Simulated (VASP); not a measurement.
# ZnAg: accuracy against cost in the PAW data sets and k-mesh

Aim: find what the PAW data sets and k-mesh change for ZnAg, and what they cost. The atoms are off their equilibrium sites, so that forces can be compared too. The series runs use r2SCAN. The PAW data sets tried: minimal 64: Zn Ag; recommended 54: Zn Ag; semicore 64: Zn Ag_pv; gw 64: Zn_sv_GW Ag_sv_GW. The k-mesh tried: 2 2 2; 3 3 3; 4 4 4; 5 5 5; 6 6 6; 8 8 8; 10 10 10; 13 13 13. The atoms of the start are displaced at random from the sites of a Pm-3m cell.

Program: VASP 6.6.1. Level of theory: r2SCAN; plane waves and PAW (Zn, Ag), in the first sound run; inputs show where later runs differ. Results are calculated unless marked as measured.

## Step 1: Starting point

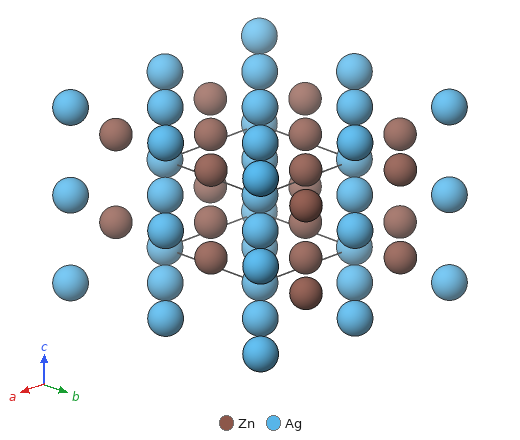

The starting structure, seen from a free direction (zinc brown, silver blue). 2×2×2 cells are drawn. This picture shows the conventional cell, with its axes. Some periodic images of atoms are drawn too.

Structure file:

```xyz
2
Lattice="3.1560 0.0000 0.0000 0.0000 3.1560 0.0000 0.0000 0.0000 3.1560" Properties=species:S:1:pos:R:3 pbc="T T T"
Zn    1.5492    1.5829    1.6266
Ag    0.0324    0.0196   -0.0122
```

## Step 2: PAW data sets: minimal 64: Zn Ag

Data sets differ in which electrons are valence and how hard the partial waves are. r2SCAN adds the kinetic-energy density, costs more than a GGA and is run with LASPH.

File INCAR:

```
SYSTEM = ZnAg
PREC = Accurate
ENCUT = 400
EDIFF = 1E-06
NELM = 100
ISMEAR = -1
SIGMA = 0.05
LREAL = .FALSE.
ALGO = Normal
METAGGA = R2SCAN
LASPH = .TRUE.
NBANDS = 17
LORBIT = 11
LWAVE = .FALSE.
LCHARG = .FALSE.
KPAR = 2
ISIF = 2
```

File POSCAR:

```
ZnAg
1.0
    3.1560000000      0.0000000000      0.0000000000
    0.0000000000      3.1560000000      0.0000000000
    0.0000000000      0.0000000000      3.1560000000
Zn Ag
1 1
Direct
    0.4908640000      0.5015670000      0.5154050000
    0.0102620000      0.0062040000     -0.0038610000
```

File KPOINTS:

```
Automatic mesh
0
Gamma
8 8 8
0 0 0
```

Potentials, in the order of the species: Zn and Ag (PBE family, release 64).

Run with:

```sh
> mpirun -np 2 vasp_std
```

The log of the run:

```text
[banner, memory and clock lines left out]
running    2 mpi-ranks, on    1 nodes
 distrk:  each k-point on    1 cores,    2 groups
 distr:  one band on    1 cores,    1 groups

 POSCAR found type information on POSCAR ZnAg
 POSCAR found :  2 types and       2 ions
|                                                                             |
|               ----> ADVICE to this user running VASP <----                  |
|                                                                             |
|     You enforced a specific xc type in the INCAR file but a different       |
|     [... a line on the potential file left out ...]
|     I HOPE YOU KNOW WHAT YOU ARE DOING!                                     |
|                                                                             |

 LDA part: xc-table for (None), standard interpolation
 POSCAR, INCAR and KPOINTS ok, starting setup
 FFT: planning ... GRIDC
 FFT: planning ... GRID_SOFT
 FFT: planning ... GRID
 WAVECAR not read
 entering main loop
       N       E                     dE             d eps       ncg     rms          rms(c)
DAV:   1     0.791346305009E+02    0.79135E+02   -0.10074E+04  9104   0.150E+03
DAV:   2    -0.318115973290E+02   -0.11095E+03   -0.10694E+03  9039   0.284E+02
DAV:   3    -0.354160879546E+02   -0.36045E+01   -0.35885E+01  9935   0.622E+01
DAV:   4    -0.354415476406E+02   -0.25460E-01   -0.25454E-01  9931   0.452E+00
DAV:   5    -0.354419001678E+02   -0.35253E-03   -0.35252E-03 10062   0.540E-01    0.724E+00
DAV:   6    -0.303494688726E+02    0.50924E+01   -0.64310E+00  9077   0.319E+01    0.593E+00
DAV:   7    -0.303085522331E+02    0.40917E-01   -0.24596E-01  9183   0.708E+00    0.331E+00
DAV:   8    -0.303230299663E+02   -0.14478E-01   -0.10297E-01  9668   0.382E+00    0.551E-01
DAV:   9    -0.303181824202E+02    0.48475E-02   -0.23116E-02  9327   0.211E+00    0.858E-02
DAV:  10    -0.303185858109E+02   -0.40339E-03   -0.93582E-04  9419   0.349E-01    0.573E-02
DAV:  11    -0.303188708585E+02   -0.28505E-03   -0.92066E-04  9806   0.407E-01    0.509E-02
DAV:  12    -0.303187606359E+02    0.11022E-03   -0.12748E-04 10157   0.215E-01    0.197E-02
DAV:  13    -0.303187556927E+02    0.49432E-05   -0.13469E-05 10698   0.429E-02    0.688E-03
DAV:  14    -0.303187555161E+02    0.17666E-06   -0.30922E-07  4816   0.515E-03
   1 F= -.30318756E+02 E0= -.30317426E+02  d E =-.265952E-02
```

Elapsed: 49 s, on 2 MPI ranks of Intel Xeon 6975P-C (Granite Rapids), shared host; peak memory 0.42 GiB.

The logs omit lines about the potential files and the build; timing stands in the text.

OUTCAR, selected parts (step 2):

```text
ion  position               nearest neighbor table
   1  0.491  0.502  0.515-   2 2.65   2 2.67   2 2.73   2 2.73   2 2.74   2 2.74   2 2.80   2 2.81

  LATTYP: Found a simple cubic cell.
 ALAT       =     3.1560000000

 Subroutine GETGRP returns: Found  1 space group operations
 (whereof  1 operations were pure point group operations)

The static configuration has the point symmetry C_1 .

 Found    260 irreducible k-points:

   k-points           NKPTS =    260   k-points in BZ     NKDIM =    260   number of bands    NBANDS=     17

   dimension x,y,z NGX =    24 NGY =   24 NGZ =   24
   dimension x,y,z NGXF=    48 NGYF=   48 NGZF=   48

   ENCUT  =  400.0 eV  29.40 Ry    5.42 a.u.   5.15  5.15  5.15*2*pi/ulx,y,z

   NELECT =      23.0000    total number of electrons

 k-points in reciprocal lattice and weights: Automatic mesh
   0.00000000  0.00000000  0.00000000       0.002
   0.12500000  0.00000000  0.00000000       0.004
   0.00000000  0.12500000  0.00000000       0.004
   0.00000000  0.00000000  0.12500000       0.004
   0.25000000  0.00000000  0.00000000       0.004
   0.00000000  0.25000000  0.00000000       0.004
   0.00000000  0.00000000  0.25000000       0.004
   0.37500000  0.00000000  0.00000000       0.004
   0.00000000  0.37500000  0.00000000       0.004
[...]
0.50000000  0.37500000  0.50000000       0.004
   0.50000000  0.50000000  0.50000000       0.002

 average (electrostatic) potential at core
       1 -39.0319       2 -78.6048

 E-fermi :   6.0530

 k-point     1 :       0.0000    0.0000    0.0000
  band No.  band energies     occupation
    ...
      7       0.5013      2.00000
      8       0.5075      2.00000
      9       1.6780      2.00000
     10       1.6782      2.00000
     11       1.6832      2.00000
     12      11.9450      0.00000
     13      11.9608      0.00000
     14      11.9639      0.00000
     15      17.2567      0.00000
     16      17.5747      0.00000
    ...

 k-point     2 :       0.1250    0.0000    0.0000
  band No.  band energies     occupation
    ...
      7       0.4730      2.00000
      8       0.5640      2.00000
      9       1.5488      2.00000
     10       1.5494      2.00000
     11       1.6634      2.00000
     12      10.0742      0.00000
     13      12.3863      0.00000
     14      12.4014      0.00000
     15      17.4583      0.00000
     16      17.5746      0.00000
    ...

 k-point     3 :       0.0000    0.1250    0.0000
  band No.  band energies     occupation
    ...
      7       0.4684      2.00000
      8       0.5678      2.00000
      9       1.5501      2.00000
     10       1.5517      2.00000
     11       1.6617      2.00000
     12      10.0645      0.00000
     13      12.4022      0.00000
     14      12.4025      0.00000
     15      17.4453      0.00000
     16      17.5614      0.00000
    ...

  Total       -0.2330522     -0.2347409     -0.2413830      0.0133536     -0.0132698     -0.0563869
  in kB      -11.8782602    -11.9643279    -12.3028644      0.6806095     -0.6763371     -2.8739414
  external PRESSURE =     -12.0484842 kB  Pullay stress =       0.0000000 kB

  energy-cutoff  :      400.00
  volume of cell :       31.43
      direct lattice vectors                 reciprocal lattice vectors
     3.156000000  0.000000000  0.000000000     0.316856781  0.000000000  0.000000000
     0.000000000  3.156000000  0.000000000     0.000000000  0.316856781  0.000000000
     0.000000000  0.000000000  3.156000000     0.000000000  0.000000000  0.316856781

 POSITION                                       TOTAL-FORCE (eV/Angst)
 -----------------------------------------------------------------------------------
      1.54917      1.58295      1.62662         0.215187      0.059264     -0.225887
      0.03239      0.01958      3.14381        -0.215187     -0.059264      0.225887
 -----------------------------------------------------------------------------------
    total drift:                               -0.004958      0.013160     -0.020130

  FREE ENERGIE OF THE ION-ELECTRON SYSTEM (eV)
  ---------------------------------------------------
  free  energy   TOTEN  =       -30.3187555161 eV

  energy  without entropy=      -30.3160959937  energy(sigma->0) =      -30.31742575

 total charge
# of ion       s       p       d       tot
------------------------------------------
    1        0.554   0.433   9.755  10.742
    2        0.466   0.377   9.123   9.966
--------------------------------------------------
tot          1.019   0.810  18.878  20.708

[... 3 further parts left out ...]
```

This run has no spin polarisation. Its electron count is odd, so without a moment it is a metal by construction. The k-mesh is coarse for a metal. The PAW data sets were made with PBE, which is usual practice but a small mismatch for other functionals.

This step gave:

- SCF cycles: 14
- electrons: 23
- bands: 17
- irreducible k-points: 260
- symmetry operations: 1
- free energy (TOTEN): -30.32 eV
- energy at zero smearing: -30.32 eV
- Fermi energy: 6.053 eV
- pressure: -1.205 GPa
- metallic: yes

The series starts at -15.1587 eV an atom and -1.20 GPa, after 14 cycles in 49 s.

## Step 3: PAW data sets: recommended 54: Zn Ag

INCAR is that of step 2.

POSCAR is that of step 2.

KPOINTS is that of step 2.

PAW data sets: Zn and Ag (PBE family, release 54).

Run with:

```sh
> mpirun -np 2 vasp_std
```

The log of the run:

```text
[banner, memory and clock lines left out]
running    2 mpi-ranks, on    1 nodes
[...]
[... a notice as in an earlier step ...]

 LDA part: xc-table for (None), standard interpolation
 POSCAR, INCAR and KPOINTS ok, starting setup
[...]
entering main loop
       N       E                     dE             d eps       ncg     rms          rms(c)
[... 14 cycles as in an earlier step ...]
   1 F= -.30318756E+02 E0= -.30317426E+02  d E =-.265952E-02
```

The job ended after 48 s (2 MPI ranks; peak memory 0.43 GiB; 94 s of CPU time).

From OUTCAR (step 3):

```text
[... 6 parts as in an earlier step ...]

[... 1 further part left out ...]
[key lines of the parts left out:]
E-fermi :   6.0530
```

With 23 valence electrons the pressure is -1.20 GPa, +0.00 GPa from the first of the series, after 14 cycles in 48 s.

## Step 4: PAW data sets: semicore 64: Zn Ag pv

This step: r2SCAN; plane waves and PAW (Zn, Ag_pv) (VASP 6.6.1).

Edit INCAR of step 3 so:

```diff
@@ -11,3 +11,3 @@
 LASPH = .TRUE.
-NBANDS = 17
+NBANDS = 20
 LORBIT = 11
```

POSCAR is that of step 3.

KPOINTS is that of step 3.

Potentials, in the order of the species: Zn and Ag_pv (PBE family, release 64).

Run with:

```sh
> mpirun -np 2 vasp_std
```

The log of the run:

```text
[... set-up lines as in an earlier step ...]
 entering main loop
       N       E                     dE             d eps       ncg     rms          rms(c)
DAV:   1     0.152175716554E+03    0.15218E+03   -0.15910E+04 13424   0.170E+03
DAV:   2    -0.315795799439E+02   -0.18376E+03   -0.17702E+03 10688   0.385E+02
DAV:   3    -0.379216987067E+02   -0.63421E+01   -0.62983E+01 11740   0.806E+01
DAV:   4    -0.379784654577E+02   -0.56767E-01   -0.56755E-01 11176   0.771E+00
[...]
DAV:  13    -0.302807228685E+02   -0.68290E-05   -0.20144E-05 11416   0.552E-02    0.635E-03
DAV:  14    -0.302807178847E+02    0.49838E-05   -0.46138E-07  6356   0.687E-03    0.138E-03
DAV:  15    -0.302807185828E+02   -0.69807E-06   -0.47183E-07  5908   0.130E-02
   1 F= -.30280719E+02 E0= -.30279472E+02  d E =-.249291E-02
```

Wall time 59 s (2 MPI ranks); peak memory 0.44 GiB.

From OUTCAR (step 4):

```text
  Total       -0.3136923     -0.3157155     -0.3231286      0.0134700     -0.0132071     -0.0569177
  in kB      -15.9883455    -16.0914604    -16.4692971      0.6865421     -0.6731435     -2.9009969
  external PRESSURE =     -16.1830343 kB  Pullay stress =       0.0000000 kB

 POSITION                                       TOTAL-FORCE (eV/Angst)
 -----------------------------------------------------------------------------------
      1.54917      1.58295      1.62662         0.215855      0.059381     -0.226525
      0.03239      0.01958      3.14381        -0.215855     -0.059381      0.226525
 -----------------------------------------------------------------------------------
    total drift:                               -0.004903      0.013303     -0.020301

  FREE ENERGIE OF THE ION-ELECTRON SYSTEM (eV)
  ---------------------------------------------------
  free  energy   TOTEN  =       -30.2807185828 eV

  energy  without entropy=      -30.2782256679  energy(sigma->0) =      -30.27947213

[... 1 part as in an earlier step ...]

[... 2 further parts left out ...]
[key lines of the parts left out:]
E-fermi :   6.5243
```

With 29 valence electrons the pressure is -1.62 GPa, -0.41 GPa from the first of the series, after 15 cycles in 59 s.

## Step 5: PAW data sets: GW 64: Zn sv GW Ag sv GW

This step: r2SCAN; plane waves and PAW (Zn_sv_GW, Ag_sv_GW) (VASP 6.6.1).

Edit INCAR of step 4 so:

```diff
@@ -2,3 +2,3 @@
 PREC = Accurate
-ENCUT = 400
+ENCUT = 530
 EDIFF = 1E-06
@@ -11,3 +11,3 @@
 LASPH = .TRUE.
-NBANDS = 20
+NBANDS = 25
 LORBIT = 11
```

POSCAR is that of step 4.

KPOINTS is that of step 4.

Potentials, in the order of the species: Zn_sv_GW and Ag_sv_GW (PBE family, release 64).

Run with:

```sh
> mpirun -np 2 vasp_std
```

The log of the run:

```text
[... set-up lines as in an earlier step ...]
 entering main loop
       N       E                     dE             d eps       ncg     rms          rms(c)
DAV:   1     0.561929493679E+03    0.56193E+03   -0.25386E+04 20619   0.755E+03
DAV:   2     0.744276700172E+01   -0.55449E+03   -0.54072E+03 20536   0.166E+03
DAV:   3    -0.388035906291E+02   -0.46246E+02   -0.44971E+02 20939   0.488E+02
DAV:   4    -0.414525299762E+02   -0.26489E+01   -0.25620E+01 21670   0.128E+02
[...]
DAV:  14    -0.282161142917E+02    0.11756E-05   -0.53681E-06 14694   0.690E-02    0.363E-03
DAV:  15    -0.282161131526E+02    0.11390E-05   -0.90243E-07  9759   0.386E-02    0.496E-04
DAV:  16    -0.282161125660E+02    0.58663E-06   -0.37574E-07  8408   0.288E-02
   1 F= -.28216113E+02 E0= -.28214784E+02  d E =-.265702E-02
```

Run time: 1.7 min. Hardware: 2 MPI ranks; peak memory 0.78 GiB; 3.4 min of CPU time.

Parts of OUTCAR (step 5):

```text
  Total       -0.8973478     -0.8172704     -0.8441769      0.0164488     -0.0111826     -0.0687108
  in kB      -45.7362349    -41.6548308    -43.0262080      0.8383667     -0.5699572     -3.5020697
  external PRESSURE =     -43.4724246 kB  Pullay stress =       0.0000000 kB

 POSITION                                       TOTAL-FORCE (eV/Angst)
 -----------------------------------------------------------------------------------
      1.54917      1.58295      1.62662         0.224096      0.037000     -0.182159
      0.03239      0.01958      3.14381        -0.224096     -0.037000      0.182159
 -----------------------------------------------------------------------------------
    total drift:                                0.028499     -0.030492      0.056545

  FREE ENERGIE OF THE ION-ELECTRON SYSTEM (eV)
  ---------------------------------------------------
  free  energy   TOTEN  =       -28.2161125660 eV

  energy  without entropy=      -28.2134555497  energy(sigma->0) =      -28.21478406

[... 3 further parts left out ...]
[key lines of the parts left out:]
E-fermi :   6.7887
```

With 39 valence electrons the pressure is -4.35 GPa, -3.14 GPa from the first of the series, after 16 cycles in 1.7 min.

## Step 6: The PAW data sets series as a table

This step: convergence of r2SCAN results with the datasets; plane waves and PAW (VASP 6.6.1).

This step runs nothing: it gathers the runs above.

Differences are taken from the run with minimal 64: Zn Ag. Results of the series, by row:

```
                         setting     status  pressure (GPa)  largest force difference (meV/Å)  SCF cycles  wall time (s)
       minimal 64: Zn Ag, 400 eV  converged          -1.205                                 0          14             49
   recommended 54: Zn Ag, 400 eV  converged          -1.205                                 0          14             48
   semicore 64: Zn Ag_pv, 400 eV  converged          -1.618                             0.668          15             59
gw 64: Zn_sv_GW Ag_sv_GW, 530 eV  converged          -4.347                             43.73          16            103
```

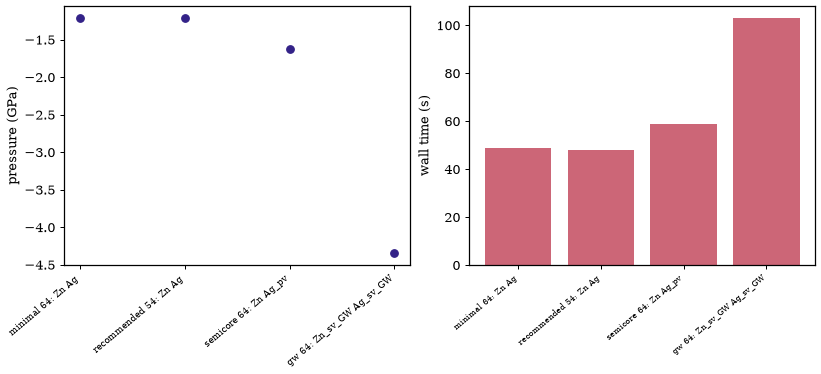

The pressure and the wall time by setting.

(Part 1 of 3 ends here.)

[Lines on the potential files, build, host, timing and source positions are cut from VASP's logs without a mark.]

[Logs are printed without paths, hosts, clocks, repeated set-up lines and the standing remarks that a program may print on its own settings, such as how far it seeks lower states.]

[Hosts, paths, dates, database ids (printed as entryN), source tags and the programs' standing remarks are cut or masked in the printed files.]

[A measured line is paired with the nearest computed mode of its activity, which favours agreement.]

[In band tables of VASP the shares of atoms and orbitals are scaled to a sum of 1 inside the atoms' spheres.]
